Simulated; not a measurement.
# Neighbours in CaC₂, shell by shell

CaC₂ in the tetragonal space group I4/mmm; a = 3.820 Å and c = 6.338 Å. This is the relaxed structure, by PBEsol.

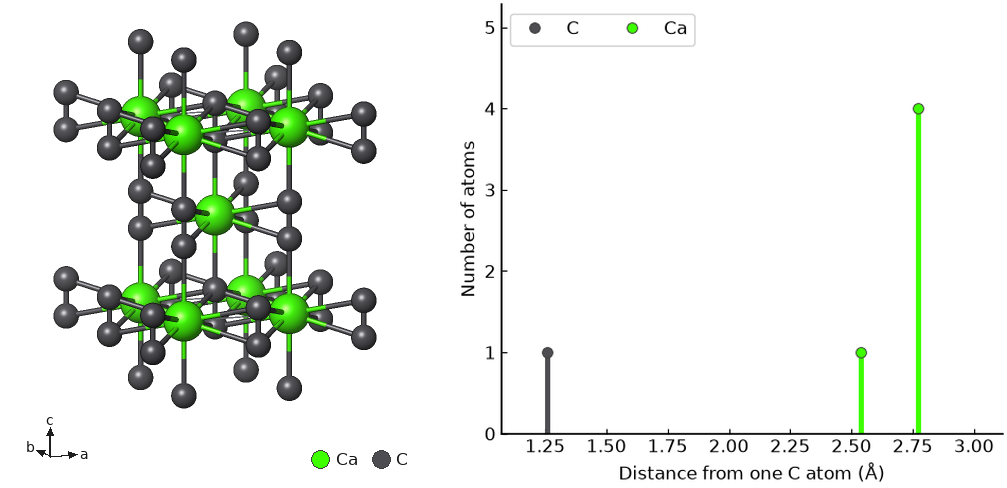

Counting outward from one C, the atoms come in shells: 1 C at 1.26 Å, 1 Ca at 2.54 Å and 4 Ca at 2.77 Å. A pair distribution function has its peaks at these distances, each broadened by the atoms' motion. The nearest atoms are C themselves.

| distance (Å) | element | atoms |
| --- | --- | --- |
| 1.260 | C | 1 |
| 2.539 | Ca | 1 |
| 2.774 | Ca | 4 |

The run says nothing on whether this crystal structure is the stable one.

Run time: 3.3 s on 2 threads of Arm Neoverse V2, shared host (cell relaxation, PBEsol, CaC2, 3 atoms, k-mesh 10×10×10, cutoff 420 eV).
